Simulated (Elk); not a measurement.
# PbI₂: ε₂ on two meshes of k-points

PbI₂, trigonal, space group P3̄m1 (No. 164), a = 4.555 Å and c = 6.977 Å. Two runs with PBE in Elk differ in the mesh of k-points alone. The plot shows ε₂ for a field across the optic axis, with Lorentzian lines of 0.30 eV full width.

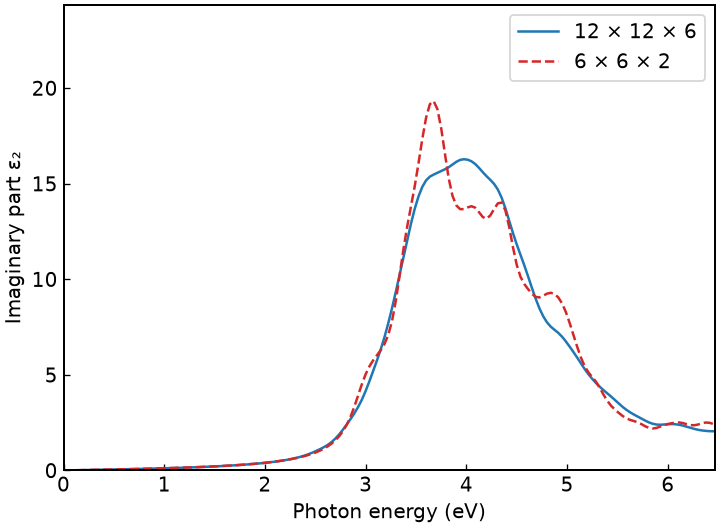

The two curves differ by up to 20 % of the tallest peak. What differs between the meshes belongs to the sampling, not to the crystal: with few points each transition shows as a line of its own. The dielectric constant ε∞ is less sensitive: 7.27 on the coarse mesh and 7.22 on the fine one.

Values given without a source come from calculations.

Measured cost of this study's runs, whether or not they are used above (Elk, PBE, LAPW, PbI2, 3 atoms), all on 4 threads of Arm Neoverse V1, shared host:

| run | k-mesh | wall time |
| --- | --- | --- |
| SCF | 6×6×2 | 12 s |
| independent-particle spectrum | 6×6×2 | 0.83 s |
| SCF | 12×12×6 | 35 s |
| independent-particle spectrum | 12×12×6 | 3.2 s |

Each time is that of one step. Some steps read the files of earlier runs, which need not all be listed here.
